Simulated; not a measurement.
Ru$_{3}$H$_{6}$: geometry relaxation

Ru$_{3}$H$_{6}$, multiplicity 3, computed with UKS PBE0-D4/def2-SVP.

The geometry: PBE0-D4/def2-SVP start. Figures and captions count atoms from 1; the log counts them from 0 in places.

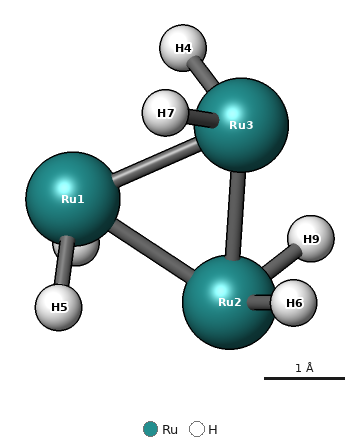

Figure 1. The input geometry (ball-and-stick view, seen at a tilt; atoms are numbered from 1 in the order of the input). Sticks mark near contacts.

**Results in brief**

- outcome: converged
- total energy: −7839.2557 eV
- mean-field energy: −7838.8942 eV
- dispersion energy: −0.3615 eV
- ⟨S²⟩: 2.394
- HOMO (either spin): −5.51 eV
- LUMO (either spin): −2.85 eV
- largest force (length of the vector) at the end: 0.013 eV/Å
- dipole moment: 0.48 D
- hardware: 4 threads of Arm Neoverse V2, 23 GiB of memory available, shared host
- wall time: 25 s (CPU time 94 s)
- peak memory: 0.47 GiB

**Notes**

⟨S²⟩ is 2.39 against 2.00 for a pure state: the solution is spin-contaminated.

**The input**
```yaml
crystal:
  periodic: [false, false, false]
  atoms:
    - {symbol: Ru, position_ang: [-0.181755, 1.350962, 0.113288]}
    - {symbol: Ru, position_ang: [-1.065308, -0.813206, -0.279146]}
    - {symbol: Ru, position_ang: [1.246763, -0.539465, 0.167052]}
    - {symbol: H, position_ang: [1.845615, 0.514799, -0.845693]}
    - {symbol: H, position_ang: [-1.388938, 1.114456, 1.104602]}
    - {symbol: H, position_ang: [-0.665967, -1.757196, 0.923079]}
    - {symbol: H, position_ang: [1.418442, 0.261530, 1.517960]}
    - {symbol: H, position_ang: [-0.962614, 1.369458, -1.259732]}
    - {symbol: H, position_ang: [-0.246237, -1.501348, -1.441410]}
basis:
  gaussian: {orbitals: def2-SVP}
magnetization: {spin_polarized: true, initial_magnetization: 2}
hamiltonian: {xc: pbe0, dispersion: d4}
scf: {lower_state_search: "off"}
output: {orbitals: {seedname: orbitals}}
relax: {f_tol: 0.02, max_steps: 100}
```

Launch command:
```bash
dft run in.yaml --threads 4 --pin off --events-out ev --progress --plain --max-ram 3916MiB
```

**The program's output**
```
Functional definition: PBE0
  name "PBE0"
  cite "Adamo & Barone, J. Chem. Phys. 110, 6158 (1999) doi:10.1063/1.478522"
  cite "Perdew, Burke & Ernzerhof, Phys. Rev. Lett. 77, 3865 (1996) doi:10.1103/PhysRevLett.77.3865"
  parent pbe
  parameter a = 0.25
  parameter kappa = 0.804
  parameter beta = 0.06672455060314922
  exchange = (1 - a)*pbe_x(kappa = kappa, mu = beta*pi^2/3) + a*exact_x
  correlation = pbe_c(beta = beta)
these checks for a lower state are left out or cut short: stability, starts, cluster_reference, orbital_swaps, neighbouring_geometries, increment
1435 factors; integrals over basis functions are off by at most 2.3e-4 eV
mean field evaluation 1: about -7826.1031 eV, gradient 5.1e1 eV
mean field evaluation 2: about -7596.7673 eV, gradient 2.1e2 eV
mean field evaluation 4: about -7836.8795 eV, gradient 1.8e1 eV
mean field evaluation 8: about -7838.2512 eV, gradient 8.3e-1 eV
mean field evaluation 16: about -7838.4631 eV, gradient 3.6e-1 eV
mean field -7838.69492902 eV, -288.0667253831 hartree, gradient 2.6e-6 eV, S^2 2.556283; 0 other end points of the search recorded, 0 dependent functions left out
the calculation of the forces begins
reference -7838.69497696 eV, -288.0667271450 hartree; 28, 26 occupied and 95, 97 virtual orbitals, 1435 factors
relax step   1: F+E_penalty+E_count = -7839.05669162 eV  Δ(F+E_penalty+E_count) = +0.000e0 eV  max|allowed force component| = 1.320e0 eV/Å  Δτ_max = 0.0000 Å  (82 SCF iters, accepted)
these checks for a lower state are left out or cut short: stability, starts, cluster_reference, orbital_swaps, neighbouring_geometries, increment
1435 factors; integrals over basis functions are off by at most 2.3e-4 eV
mean field evaluation 32: about -7838.8683 eV, gradient 1.8e-1 eV
mean field -7838.86904187 eV, -288.0731239123 hartree, gradient 3.2e-6 eV, S^2 2.532277; 0 other end points of the search recorded, 0 dependent functions left out
the calculation of the forces begins
reference -7838.86908977 eV, -288.0731256728 hartree; 28, 26 occupied and 95, 97 virtual orbitals, 1435 factors
relax step   2: F+E_penalty+E_count = -7839.22944543 eV  Δ(F+E_penalty+E_count) = -1.728e-1 eV  max|allowed force component| = 3.835e-1 eV/Å  Δτ_max = 0.1997 Å  (55 SCF iters, accepted)
these checks for a lower state are left out or cut short: stability, starts, cluster_reference, orbital_swaps, neighbouring_geometries, increment
1435 factors; integrals over basis functions are off by at most 2.3e-4 eV
mean field -7838.88602174 eV, -288.0737479113 hartree, gradient 2.7e-6 eV, S^2 2.496322; 0 other end points of the search recorded, 0 dependent functions left out
the calculation of the forces begins
reference -7838.88606938 eV, -288.0737496619 hartree; 28, 26 occupied and 95, 97 virtual orbitals, 1435 factors
relax step   3: F+E_penalty+E_count = -7839.24831891 eV  Δ(F+E_penalty+E_count) = -1.887e-2 eV  max|allowed force component| = 9.303e-2 eV/Å  Δτ_max = 0.0441 Å  (53 SCF iters, accepted)
these checks for a lower state are left out or cut short: stability, starts, cluster_reference, orbital_swaps, neighbouring_geometries, increment
1435 factors; integrals over basis functions are off by at most 2.3e-4 eV
mean field -7838.89240244 eV, -288.0739823974 hartree, gradient 3.2e-6 eV, S^2 2.444158; 0 other end points of the search recorded, 0 dependent functions left out
the calculation of the forces begins
reference -7838.89245014 eV, -288.0739841506 hartree; 28, 26 occupied and 95, 97 virtual orbitals, 1435 factors
relax step   4: F+E_penalty+E_count = -7839.25432427 eV  Δ(F+E_penalty+E_count) = -6.005e-3 eV  max|allowed force component| = 6.095e-2 eV/Å  Δτ_max = 0.0406 Å  (54 SCF iters, accepted)
these checks for a lower state are left out or cut short: stability, starts, cluster_reference, orbital_swaps, neighbouring_geometries, increment
1435 factors; integrals over basis functions are off by at most 2.3e-4 eV
mean field evaluation 64: about -7838.8939 eV, gradient 2.7e-6 eV
mean field -7838.89392496 eV, -288.0740383490 hartree, gradient 2.8e-6 eV, S^2 2.406709; 0 other end points of the search recorded, 0 dependent functions left out
the calculation of the forces begins
reference -7838.89397269 eV, -288.0740401033 hartree; 28, 26 occupied and 95, 97 virtual orbitals, 1435 factors
relax step   5: F+E_penalty+E_count = -7839.25554044 eV  Δ(F+E_penalty+E_count) = -1.216e-3 eV  max|allowed force component| = 3.683e-2 eV/Å  Δτ_max = 0.0246 Å  (52 SCF iters, accepted)
these checks for a lower state are left out or cut short: stability, starts, cluster_reference, orbital_swaps, neighbouring_geometries, increment
1435 factors; integrals over basis functions are off by at most 2.3e-4 eV
mean field -7838.89417477 eV, -288.0740475294 hartree, gradient 3.0e-6 eV, S^2 2.393963; 0 other end points of the search recorded, 0 dependent functions left out
the calculation of the forces begins
reference -7838.89422252 eV, -288.0740492841 hartree; 28, 26 occupied and 95, 97 virtual orbitals, 1435 factors
relax step   6: F+E_penalty+E_count = -7839.25563181 eV  Δ(F+E_penalty+E_count) = -9.137e-5 eV  max|allowed force component| = 1.180e-2 eV/Å  Δτ_max = 0.0082 Å  (43 SCF iters, accepted)
```

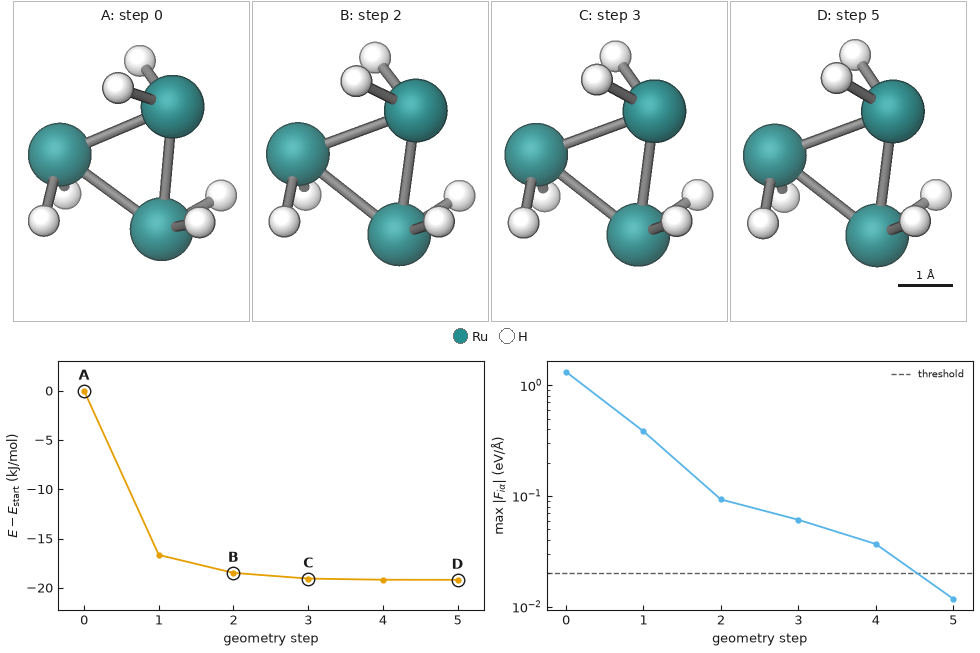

Figure 2. Frames of the relaxation (ball-and-stick view, seen at a tilt) above the curves, on which the letters mark them (the first geometry is step 0 here and step 1 in the log).

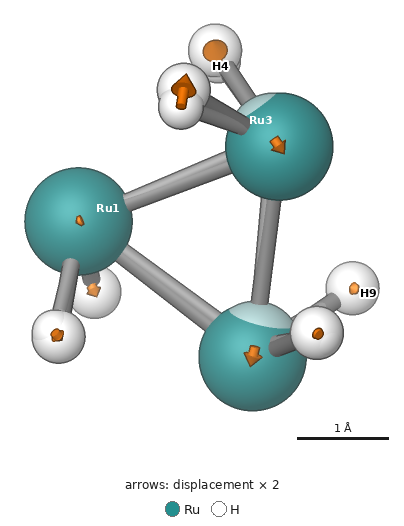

Figure 3. Start (faint) and end (solid) with the displacements as orange arrows, magnified 2 times (ball-and-stick view, seen at a tilt). The two geometries are laid on each other by the best rigid fit. After 5 geometry steps the energy has fallen by 19.2 kJ/mol. Largest force component: 1.3 eV/Å at the start, 0.012 eV/Å at the end. The largest moves after the best rigid fit, 0.24 Å, are those of H4 and H7. By element the largest moves are H 0.24 Å, Ru 0.12 Å. Distances before and after: Ru1–Ru2 2.370 → 2.437 Å, Ru1–Ru3 2.370 → 2.433 Å, Ru2–Ru3 2.371 → 2.410 Å, Ru2–H6 1.580 → 1.592 Å. Among the angles that change: H4–Ru3–H7 99.7° → 80.1°, Ru2–Ru3–H4 109.0° → 116.6°, Ru3–Ru2–H9 71.5° → 65.1°. (Atoms are counted from 1 in the order of the input.)

```
Total energy: -7839.25567956 eV, -288.0873325855 hartree
Atom 0 at    -0.209217     1.383326     0.111534 Å, force     0.004075     0.011799     0.001845 eV/Å
Atom 1 at    -1.185006    -0.811274    -0.300727 Å, force     0.004135    -0.004144     0.000782 eV/Å
Atom 2 at     1.175461    -0.617248     0.145110 Å, force    -0.005643     0.003739    -0.000989 eV/Å
Atom 3 at     1.958049     0.530606    -0.638285 Å, force    -0.001770    -0.000744     0.001101 eV/Å
Atom 4 at    -1.428433     1.069234     1.057584 Å, force     0.001469    -0.003156     0.001690 eV/Å
Atom 5 at    -0.650787    -1.716851     0.894097 Å, force    -0.001740    -0.001755    -0.000803 eV/Å
Atom 6 at     1.595654     0.313967     1.369746 Å, force    -0.001191    -0.000751    -0.001491 eV/Å
Atom 7 at    -1.015642     1.316877    -1.239600 Å, force     0.001871    -0.002857    -0.001722 eV/Å
Atom 8 at    -0.240077    -1.468648    -1.399458 Å, force    -0.001206    -0.002131    -0.000413 eV/Å
Dipole moment:    -0.083651     0.052963    -0.009302 e Å
Checks for a lower state left out: stability, starts, cluster_reference, orbital_swaps, neighbouring_geometries, increment
```

**Trajectory as extended XYZ (Å, eV, eV/Å), 6 frames, from step=1 to step=6**
```
9
Properties=species:S:1:pos:R:3:forces:R:3 step=1 energy=-7839.05669
Ru   -0.1818    1.3510    0.1133    0.0315   0.9511   0.1104
Ru   -1.0653   -0.8132   -0.2791   -1.1837  -0.2035  -0.2353
Ru    1.2468   -0.5395    0.1671    0.4585  -1.3201  -0.0576
H     1.8456    0.5148   -0.8457    0.1945   0.4582   0.1545
H    -1.3889    1.1145    1.1046   -0.0496  -0.0605  -0.0194
H    -0.6660   -1.7572    0.9231    0.1956  -0.1163  -0.0009
H     1.4184    0.2615    1.5180    0.2186   0.4715   0.0178
H    -0.9626    1.3695   -1.2597   -0.0529  -0.0609  -0.0150
H    -0.2462   -1.5013   -1.4414    0.1875  -0.1194   0.0454
9
Properties=species:S:1:pos:R:3:forces:R:3 step=2 energy=-7839.22944
Ru   -0.1755    1.3573    0.1150    0.0436   0.1475   0.0239
Ru   -1.1671   -0.8122   -0.2970    0.2318  -0.1253   0.0266
Ru    1.2176   -0.6277    0.1523   -0.2066   0.3835   0.0039
H     1.9027    0.5866   -0.6686   -0.0921  -0.2458   0.1341
H    -1.3897    1.1009    1.0946    0.0064  -0.0370  -0.0511
H    -0.6765   -1.7850    0.8608    0.0293   0.0673   0.0132
H     1.5307    0.3660    1.3900   -0.0308  -0.2100  -0.2054
H    -0.9665    1.3544   -1.2539   -0.0105  -0.0475   0.0415
H    -0.2755   -1.5402   -1.3932    0.0289   0.0674   0.0132
9
Properties=species:S:1:pos:R:3:forces:R:3 step=3 energy=-7839.24832
Ru   -0.1764    1.3697    0.1162   -0.0475   0.0845   0.0005
Ru   -1.1659   -0.8070   -0.2964   -0.0247  -0.0737  -0.0130
Ru    1.1965   -0.6309    0.1480   -0.0345   0.0930   0.0035
H     1.8975    0.5594   -0.6627    0.0224  -0.0633   0.0275
H    -1.3976    1.0863    1.0780    0.0158  -0.0030  -0.0282
H    -0.6538   -1.7505    0.8759    0.0101   0.0119   0.0325
H     1.5288    0.3406    1.3772    0.0330  -0.0577  -0.0306
H    -0.9792    1.3367   -1.2443    0.0049  -0.0096   0.0307
H    -0.2499   -1.5044   -1.3919    0.0206   0.0180  -0.0230
9
Properties=species:S:1:pos:R:3:forces:R:3 step=4 energy=-7839.25432
Ru   -0.1934    1.3781    0.1140   -0.0610   0.0262  -0.0083
Ru   -1.1733   -0.8109   -0.2983   -0.0489  -0.0274  -0.0113
Ru    1.1827   -0.6260    0.1458    0.0201   0.0114   0.0045
H     1.9297    0.5377   -0.6520    0.0199  -0.0047   0.0067
H    -1.4191    1.0795    1.0625    0.0297  -0.0010  -0.0146
H    -0.6472   -1.7273    0.8925   -0.0018   0.0031  -0.0042
H     1.5637    0.3201    1.3740    0.0214  -0.0043  -0.0001
H    -1.0049    1.3275   -1.2388    0.0226  -0.0050   0.0236
H    -0.2382   -1.4787   -1.3996   -0.0021   0.0017   0.0037
9
Properties=species:S:1:pos:R:3:forces:R:3 step=5 energy=-7839.25554
Ru   -0.2060    1.3844    0.1123   -0.0154  -0.0132  -0.0043
Ru   -1.1827   -0.8102   -0.3001   -0.0233  -0.0080  -0.0044
Ru    1.1748   -0.6187    0.1450    0.0368   0.0146   0.0078
H     1.9510    0.5324   -0.6414    0.0007  -0.0052   0.0038
H    -1.4246    1.0694    1.0605    0.0055   0.0043  -0.0070
H    -0.6497   -1.7194    0.8933   -0.0042   0.0054  -0.0047
H     1.5877    0.3158    1.3705    0.0023  -0.0045  -0.0040
H    -1.0107    1.3174   -1.2409    0.0023   0.0026   0.0093
H    -0.2398   -1.4711   -1.3992   -0.0047   0.0040   0.0036
9
Properties=species:S:1:pos:R:3:forces:R:3 step=6 energy=-7839.25563
Ru   -0.2092    1.3833    0.1115    0.0041   0.0118   0.0018
Ru   -1.1850   -0.8113   -0.3007    0.0041  -0.0041   0.0008
Ru    1.1755   -0.6172    0.1451   -0.0056   0.0037  -0.0010
H     1.9580    0.5306   -0.6383   -0.0018  -0.0007   0.0011
H    -1.4284    1.0692    1.0576    0.0015  -0.0032   0.0017
H    -0.6508   -1.7169    0.8941   -0.0017  -0.0018  -0.0008
H     1.5957    0.3140    1.3697   -0.0012  -0.0008  -0.0015
H    -1.0156    1.3169   -1.2396    0.0019  -0.0029  -0.0017
H    -0.2401   -1.4686   -1.3995   -0.0012  -0.0021  -0.0004
```

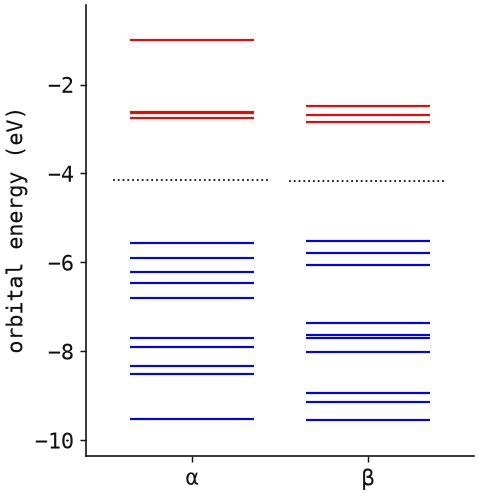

Figure 4. Orbital energies near the frontier for α and β spins; the dotted line parts filled from empty levels, and levels within 0.02 eV of each other stand side by side. α: highest filled −5.55 eV, lowest empty −2.75 eV, 2.80 eV apart; β: highest filled −5.51 eV, lowest empty −2.85 eV, 2.66 eV apart.
